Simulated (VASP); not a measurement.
# Disilicides: formation energies at one level

How stable are these compounds against their elements: TiSi2, ZrSi2, VSi2, NbSi2, TaSi2, MoSi2, WSi2, CoSi2, NiSi2 and FeSi2?

Calculated with VASP 6.6.1; r2SCAN, spin-polarised from a ferromagnetic start (one magnetic atom a cell); plane waves and PAW (Si, Ni), in the first sound run; inputs show where later runs differ.

The database entry behind the starting cell differs from later determinations by our own check (0.1 to 0.3 % short, probably kX units), so it need not match the best structure at ambient conditions.

### Step 1. The starting structure

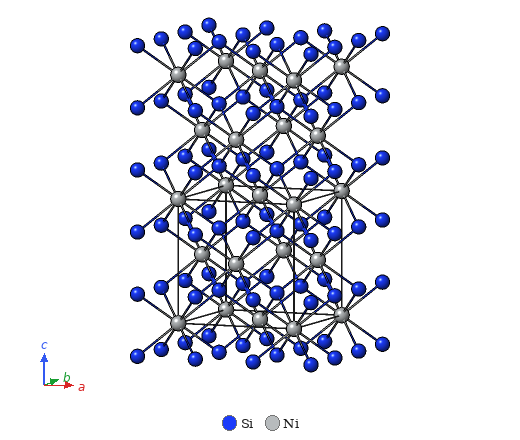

The cell as given, slightly off an axis (silicon blue, nickel light grey). 1×1×2 cells are drawn. This picture shows the conventional cell, with its axes. Some periodic images of atoms are drawn too.

### Step 2. Relax the crystal, r2SCAN

One member in full, NiSi2: cell and atoms relax.

Level: r2SCAN, spin-polarised from a ferromagnetic start (one magnetic atom a cell); plane waves and PAW (Si, Ni).

File INCAR:

```
SYSTEM = Si2Ni
PREC = Accurate
ENCUT = 450
EDIFF = 1E-07
NELM = 120
ISMEAR = 1
SIGMA = 0.1
LREAL = .FALSE.
ALGO = Normal
METAGGA = R2SCAN
LASPH = .TRUE.
NBANDS = 17
ISPIN = 2
MAGMOM = 0 0 1
LMAXMIX = 4
LORBIT = 11
LWAVE = .FALSE.
LCHARG = .FALSE.
KPAR = 2
IBRION = 2
NSW = 40
ISIF = 3
EDIFFG = -0.01
POTIM = 0.4
```

File POSCAR:

```
Si2Ni
1.0
    0.0000000000      2.6975000000      2.6975000000
    2.6975000000      0.0000000000      2.6975000000
    2.6975000000      2.6975000000      0.0000000000
Si Ni
2 1
Direct
    0.2500000000      0.2500000000      0.2500000000
    0.7500000000      0.7500000000      0.7500000000
    0.0000000000      0.0000000000      0.0000000000
```

File KPOINTS:

```
Automatic mesh
0
Gamma
11 11 11
0 0 0
```

Potentials, in the order of the species: Si and Ni (PBE family, release 64).

The run is started by

```
$ mpirun -np 2 vasp_std
```

Output:

```text
[banner, memory and clock lines left out]
running    2 mpi-ranks, on    1 nodes
[...]
|                                                                             |
|               ----> ADVICE to this user running VASP <----                  |
|                                                                             |
|     You enforced a specific xc type in the INCAR file but a different       |
|     [... a line on the potential file left out ...]
|     I HOPE YOU KNOW WHAT YOU ARE DOING!                                     |
|                                                                             |

 LDA part: xc-table for (None), standard interpolation
 POSCAR, INCAR and KPOINTS ok, starting setup
[...]
entering main loop
       N       E                     dE             d eps       ncg     rms          rms(c)
DAV:   1     0.507653958093E+02    0.50765E+02   -0.70068E+03  3856   0.968E+02
DAV:   2    -0.307313285004E+02   -0.81497E+02   -0.73799E+02  4179   0.203E+02
[...]
2 F= -.30533373E+02 E0= -.30533057E+02  d E =-.418807E-03  mag=    -0.0000
 trial-energy change:   -0.000419  1 .order   -0.000518   -0.002747    0.001711
 step:   0.5837(harm=  0.6162)  dis= 0.00000  next Energy=   -30.533736 (dE=-0.782E-03)
[...]
N       E                     dE             d eps       ncg     rms          rms(c)
DAV:   1    -0.305388893605E+02   -0.55163E-02   -0.36353E-02  3934   0.374E+00    0.691E-01
DAV:   2    -0.305482989741E+02   -0.94096E-02   -0.68360E-02  4367   0.675E+00    0.106E+00
DAV:   3    -0.305337095585E+02    0.14589E-01   -0.30795E-02  4222   0.447E+00    0.118E-01
DAV:   4    -0.305337082111E+02    0.13475E-05   -0.55323E-04  4050   0.222E-01    0.285E-02
DAV:   5    -0.305337053150E+02    0.28961E-05   -0.29772E-05  5621   0.881E-02    0.131E-02
DAV:   6    -0.305337078385E+02   -0.25235E-05   -0.24784E-06  4151   0.117E-02    0.608E-03
DAV:   7    -0.305337093324E+02   -0.14939E-05   -0.10806E-07  2850   0.405E-03    0.832E-04
DAV:   8    -0.305337095183E+02   -0.18592E-06   -0.53525E-08  2042   0.303E-03    0.288E-04
DAV:   9    -0.305337095625E+02   -0.44206E-07   -0.10020E-08  2048   0.109E-03
   3 F= -.30533710E+02 E0= -.30533417E+02  d E =-.755425E-03  mag=     0.0000
[...]
reached required accuracy - stopping structural energy minimisation
```

Wall time 5.9 min (2 MPI ranks of Intel Xeon Platinum 8488C (Sapphire Rapids), shared host); peak memory 0.4 GiB; 12 min of CPU time.

The logs omit lines about the potential files and the build; timing stands in the text.

Parts of OUTCAR (step 2):

```text
  Total       -0.0065955     -0.0065955     -0.0065955      0.0000000      0.0000000     -0.0000000
  in kB       -0.2708061     -0.2708061     -0.2708061      0.0000000      0.0000000     -0.0000000
  external PRESSURE =      -0.2708061 kB  Pullay stress =       0.0000000 kB

 POSITION                                       TOTAL-FORCE (eV/Angst)
 -----------------------------------------------------------------------------------
      1.34605      1.34605      1.34605         0.000000      0.000000     -0.000000
      4.03814      4.03814      4.03814        -0.000000     -0.000000      0.000000
      0.00000      0.00000     -0.00000        -0.000000      0.000000      0.000000
 -----------------------------------------------------------------------------------
    total drift:                               -0.000000     -0.000000      0.000000

  FREE ENERGIE OF THE ION-ELECTRON SYSTEM (eV)
  ---------------------------------------------------
  free  energy   TOTEN  =       -30.5337095625 eV

  energy  without entropy=      -30.5328328588  energy(sigma->0) =      -30.53341733

 reached required accuracy - stopping structural energy minimisation

 magnetization (x)
# of ion       s       p       d       tot
------------------------------------------
    1        0.000   0.000   0.000   0.000
    2        0.000   0.000   0.000   0.000
    3       -0.000  -0.000   0.000   0.000
--------------------------------------------------
tot         -0.000  -0.000   0.000   0.000

[... 3 further parts left out ...]
[key lines of the parts left out:]
E-fermi :  10.7059
```

Read from the output:

| Property | Result |
| --- | --- |
| energy(sigma→0) of the program | -30.5334 eV |
| stress, compression positive | xx, yy, zz -0.03, -0.03, -0.03 GPa |
| volume | 39.021 Å³ |
| ionic steps | 3 |

### Step 3. Density of states, r2SCAN

Tetrahedra on a denser mesh give the density of states; the gap in the table is that of the relaxation mesh.

Level: r2SCAN, spin-polarised from a ferromagnetic start (one magnetic atom a cell); plane waves and PAW (Si, Ni).

File INCAR:

```
SYSTEM = Si2Ni
PREC = Accurate
ENCUT = 450
EDIFF = 1E-06
NELM = 100
ISMEAR = -5
SIGMA = 0.1
LREAL = .FALSE.
ALGO = Normal
METAGGA = R2SCAN
LASPH = .TRUE.
NBANDS = 24
ISPIN = 2
MAGMOM = 0 0 1
LMAXMIX = 4
LORBIT = 11
LWAVE = .FALSE.
LCHARG = .FALSE.
KPAR = 2
NEDOS = 2001
```

File POSCAR:

```
Si2Ni
1.0
    0.0000000000      2.6920952222      2.6920952222
    2.6920952222      0.0000000000      2.6920952222
    2.6920952222      2.6920952222      0.0000000000
Si Ni
2 1
Direct
    0.2500000000      0.2500000000      0.2500000000
    0.7500000000      0.7500000000      0.7500000000
    0.0000000000      0.0000000000      0.0000000000
```

File KPOINTS:

```
Automatic mesh
0
Gamma
15 15 15
0 0 0
```

The run is started by

```
$ mpirun -np 2 vasp_std
```

Output:

```text
[banner, memory and clock lines left out]
running    2 mpi-ranks, on    1 nodes
[...]
[... a notice as in an earlier step ...]

 LDA part: xc-table for (None), standard interpolation
 POSCAR, INCAR and KPOINTS ok, starting setup
[...]
entering main loop
       N       E                     dE             d eps       ncg     rms          rms(c)
DAV:   1     0.577191121038E+02    0.57719E+02   -0.63553E+03 11696   0.686E+02
DAV:   2    -0.289613735200E+02   -0.86680E+02   -0.76654E+02 12968   0.174E+02
DAV:   3    -0.342947628146E+02   -0.53334E+01   -0.52219E+01 14168   0.432E+01
DAV:   4    -0.343674252026E+02   -0.72662E-01   -0.72568E-01 13536   0.478E+00
[...]
DAV:  15    -0.305346937785E+02   -0.29033E-05   -0.25656E-07  8360   0.876E-03    0.589E-03
DAV:  16    -0.305346971022E+02   -0.33237E-05   -0.26461E-07  7320   0.910E-03    0.844E-04
DAV:  17    -0.305346978851E+02   -0.78288E-06   -0.90455E-08  6880   0.232E-03
   1 F= -.30534698E+02 E0= -.30534698E+02  d E =0.000000E+00  mag=    -0.0000
|                                                                             |
|           W    W    AA    RRRRR   N    N  II  N    N   GGGG   !!!           |
|           W    W   A  A   R    R  NN   N  II  NN   N  G    G  !!!           |
|           W    W  A    A  R    R  N N  N  II  N N  N  G       !!!           |
|           W WW W  AAAAAA  RRRRR   N  N N  II  N  N N  G  GGG   !            |
|           WW  WW  A    A  R   R   N   NN  II  N   NN  G    G                |
|           W    W  A    A  R    R  N    N  II  N    N   GGGG   !!!           |
|                                                                             |
|     Tetrahedron method does not include variations of the Fermi             |
|     occupations, so forces and stress will be inaccurate. We suggest        |
|     using a different smearing scheme ISMEAR = 1 or 2 for metals in         |
|     relaxations.                                                            |
|                                                                             |
```

Elapsed: 6.5 min, on 2 MPI ranks; peak memory 0.53 GiB; 13 min of CPU time.

Parts of OUTCAR (step 3):

```text
  Total       -0.0440695     -0.0440695     -0.0440695      0.0000000      0.0000000      0.0000000
  in kB       -1.8094528     -1.8094528     -1.8094528      0.0000000      0.0000000      0.0000000
  external PRESSURE =      -1.8094528 kB  Pullay stress =       0.0000000 kB

 POSITION                                       TOTAL-FORCE (eV/Angst)
 -----------------------------------------------------------------------------------
      1.34605      1.34605      1.34605        -0.000000     -0.000000     -0.000000
      4.03814      4.03814      4.03814         0.000000      0.000000      0.000000
      0.00000      0.00000      0.00000        -0.000000     -0.000000     -0.000000
 -----------------------------------------------------------------------------------
    total drift:                               -0.000000     -0.000000      0.000000

  FREE ENERGIE OF THE ION-ELECTRON SYSTEM (eV)
  ---------------------------------------------------
  free  energy   TOTEN  =       -30.5346978851 eV

  energy  without entropy=      -30.5346978851  energy(sigma->0) =      -30.53469789

 magnetization (x)
# of ion       s       p       d       tot
------------------------------------------
    1        0.000   0.000   0.000   0.000
    2        0.000   0.000   0.000   0.000
    3       -0.000  -0.000  -0.000  -0.000
--------------------------------------------------
tot         -0.000   0.000  -0.000  -0.000

[... 3 further parts left out ...]
[key lines of the parts left out:]
E-fermi :  10.6923
```

Numbers from this step:

| Property | Result |
| --- | --- |
| energy(sigma→0) of the program | -30.5347 eV |

The run ends at a pressure of -0.18 GPa.

### Step 4. Reference Ni, r2SCAN

This step took 2 runs in a row; the last is shown.

Level: r2SCAN, spin-polarised from a ferromagnetic start (one magnetic atom a cell); plane waves and PAW (Ni).

System, named by how it was started: Ni. It takes space group Fm-3m (No. 225, cubic). Conventional cell: a = 3.479 Å, b = 3.479 Å, c = 3.479 Å, α = 90.00°, β = 90.00°, γ = 90.00°. Ni has 12 Ni at 2.46 Å nearest.

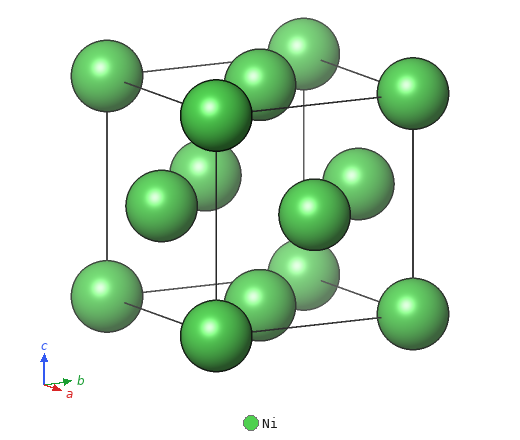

The cell at the end of this step (nickel green). Some periodic images of atoms are drawn too.

File INCAR:

```
SYSTEM = Ni
PREC = Accurate
ENCUT = 450
EDIFF = 1E-07
NELM = 120
ISMEAR = 1
SIGMA = 0.15
LREAL = .FALSE.
ALGO = Normal
METAGGA = R2SCAN
LASPH = .TRUE.
NBANDS = 12
ISPIN = 2
MAGMOM = 0.7
LMAXMIX = 4
LORBIT = 11
LWAVE = .FALSE.
LCHARG = .FALSE.
KPAR = 2
IBRION = 2
NSW = 40
ISIF = 3
EDIFFG = -0.005
POTIM = 0.4
```

File POSCAR:

```
Ni
1.0
    0.0000000000      1.7393036803      1.7393036803
    1.7393036803      0.0000000000      1.7393036803
    1.7393036803      1.7393036803      0.0000000000
Ni
1
Direct
    0.0000000000      0.0000000000      0.0000000000
```

File KPOINTS:

```
Automatic mesh
0
Gamma
20 20 20
0 0 0
```

PAW data sets: Ni (PBE family, release 64).

The run is started by

```
$ mpirun -np 2 vasp_std
```

Output:

```text
[banner, memory and clock lines left out]
running    2 mpi-ranks, on    1 nodes
[...]
[... a notice as in an earlier step ...]

 LDA part: xc-table for (None), standard interpolation
 POSCAR, INCAR and KPOINTS ok, starting setup
[...]
entering main loop
       N       E                     dE             d eps       ncg     rms          rms(c)
DAV:   1     0.223272552461E+02    0.22327E+02   -0.42361E+03 12700   0.998E+02
DAV:   2    -0.131402649187E+02   -0.35468E+02   -0.33282E+02 13008   0.169E+02
DAV:   3    -0.142667085628E+02   -0.11264E+01   -0.11167E+01 14248   0.340E+01
DAV:   4    -0.142758844285E+02   -0.91759E-02   -0.91734E-02 14328   0.273E+00
[...]
DAV:  15    -0.119420297061E+02    0.63958E-06   -0.73299E-08  9452   0.341E-03    0.946E-04
DAV:  16    -0.119420301985E+02   -0.49241E-06   -0.20093E-08  7128   0.140E-03    0.421E-04
DAV:  17    -0.119420302332E+02   -0.34716E-07   -0.35187E-09  6912   0.610E-04
   1 F= -.11942030E+02 E0= -.11941881E+02  d E =-.119420E+02  mag=     0.7286
[...]
reached required accuracy - stopping structural energy minimisation
```

Run time: 2.8 min. Hardware: 2 MPI ranks; peak memory 0.3 GiB.

From OUTCAR (step 4):

```text
  Total       -0.0013447     -0.0013447     -0.0013447      0.0000000      0.0000000      0.0000000
  in kB       -0.2047300     -0.2047300     -0.2047300      0.0000000      0.0000000      0.0000000
  external PRESSURE =      -0.2047300 kB  Pullay stress =       0.0000000 kB

 POSITION                                       TOTAL-FORCE (eV/Angst)
 -----------------------------------------------------------------------------------
      0.00000      0.00000      0.00000         0.000000     -0.000000     -0.000000
 -----------------------------------------------------------------------------------
    total drift:                                0.000000      0.000000      0.000000

  FREE ENERGIE OF THE ION-ELECTRON SYSTEM (eV)
  ---------------------------------------------------
  free  energy   TOTEN  =       -11.9420302332 eV

  energy  without entropy=      -11.9415838808  energy(sigma->0) =      -11.94188145

 magnetization (x)
# of ion       s       p       d       tot
------------------------------------------
    1       -0.010  -0.043   0.800   0.747

[... 1 part as in an earlier step ...]

[... 3 further parts left out ...]
[key lines of the parts left out:]
E-fermi :   9.8020
```

This run gave:

- energy(sigma→0) of the program: -11.9419 eV
- stress, compression positive: xx, yy, zz -0.02, -0.02, -0.02 GPa
- volume: 10.523 Å³
- ionic steps: 1

(Part 1 of 2 ends here.)

[Lines on the potential files, build, host, timing and source positions are cut from VASP's logs without a mark.]

[Logs are printed without paths, hosts, clocks, repeated set-up lines and the standing remarks that a program may print on its own settings, such as how far it seeks lower states.]

[Hosts, paths, dates, database ids (printed as entryN), source tags and the programs' standing remarks are cut or masked in the printed files.]

[In band tables of VASP the shares of atoms and orbitals are scaled to a sum of 1 inside the atoms' spheres.]
